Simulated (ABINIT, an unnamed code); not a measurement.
# Re: heat capacity C_V against temperature, fitted and tested on a withheld row

This is not the structure that Re takes at ambient pressure and room temperature (hexagonal, No. 194); it is a model or a phase of other conditions.

System: Re, 1 Re in the cell, space group Fm-3m. Cell as run: a = 2.728, b = 2.728, c = 2.728 Å, angles 60.0, 60.0, 60.0°, 1 atoms.

Method: DFT LDA, scalar-relativistic, plane waves, PseudoDojo norm-conserving pseudopotentials (ABINIT 10.8.3). Settings shared by all rows: cutoff 30 Ha, 16×16×16 k-mesh, nonlocal form Legendre, Gaussian occupations, smearing width 0.01 Ha, 4×4×4 q-mesh, DOS mesh 20×20×20. The base run prints -0.57 GPa, mostly the error of a finite basis; the relaxation, with a smoothed and higher cutoff, had brought the cell to rest. These are harmonic frequencies at zero temperature: anharmonic shifts and linewidths and thermal expansion are left out. Spin-orbit coupling is left out, which can matter for the heavy elements here. The cutoff lies under the value recommended for these files.

Harmonic thermodynamic functions per atom, summed over the density of states scaled to three modes an atom; melting is ignored.

Computed values, one withheld:

| temperature (K) | heat capacity C_V (J/mol-atom/K) |
| --- | --- |
| 0 | 0.00 |
| 50 | 9.08 |
| 100 | 18.67 |
| 200 | 23.13 |
| 300 | 24.11 |
| 400 | 24.47 |
| 500 | ? |
| 600 | 24.73 |
| 700 | 24.79 |
| 800 | 24.82 |
| 900 | 24.85 |
| 1000 | 24.87 |

Choose a law, fit it, and give the withheld heat capacity C_V (temperature = 500 K).

**Law.** At high temperature the harmonic heat capacity approaches 3R as C_V = 3R (1 − Θ²/20T² + b/T⁴), a parabola in 1/T², with Θ the second-moment Debye temperature. Only rows above 0.85 × 3R are used. In symbols, C_V = c0 + c1 w + c2 w², w = 10⁴/T², with heat capacity C_V in J/mol-atom/K.

**Fit.** Least squares on 8 rows gives c0 = 24.9444, c1 = -7.7125 and c2 = 1.8202.

```csv
temperature (K),w,computed,fit,computed − fit
200,0.25,23.13,23.130,0.000
300,0.11111,24.11,24.110,0.000
400,0.0625,24.47,24.469,0.001
600,0.027778,24.73,24.732,-0.002
700,0.020408,24.79,24.788,0.002
800,0.015625,24.82,24.824,-0.004
900,0.012346,24.85,24.849,0.001
1000,0.01,24.87,24.867,0.003
```

The intercept, 24.94, stands against 3R = 24.94 J/(mol K). From the linear term, Θ = √(−20 × 10⁴ c1 / c0) = 249 K.

**Prediction.** At temperature = 500 K, w = 0.04, so the law predicts 24.639 J/mol-atom/K. The computed value is 24.64 J/mol-atom/K, within one unit of its last digit of the prediction. The row lies between fitted rows, so this is an interpolation. The miss is of the size of the rounding of the printed values.

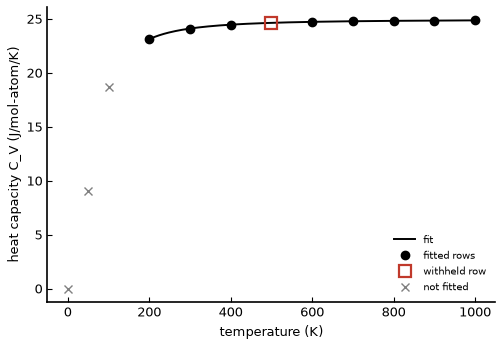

The rows, the fitted law and the withheld row.

Measured cost of this study's runs, whether or not they are used above (ABINIT, LDA, Re, 1 atom, k-mesh 16×16×16, cutoff 30 Ha), on shared hosts:

| run | q-mesh | hardware | wall time |
| --- | --- | --- | --- |
| single point | – | 8 MPI ranks of AMD EPYC 7R43 (Zen 3) | 8.8 s |
| phonons by linear response | 4×4×4 | 8 MPI ranks of AMD EPYC 7R43 (Zen 3) | 33 min |
| phonon density of states | 4×4×4 | 1 thread of AMD EPYC 7R43 (Zen 3) | 0.9 s |

Each time is that of one step. Some steps read the files of earlier runs, which need not all be listed here.

[Host names and launcher messages were left out of these logs when they were recorded.]

[Logs are printed without paths, hosts, clocks, repeated set-up lines and the standing remarks that a program may print on its own settings, such as how far it seeks lower states.]

[Hosts, paths, dates, database ids (printed as entryN), source tags and the programs' standing remarks are cut or masked in the printed files.]
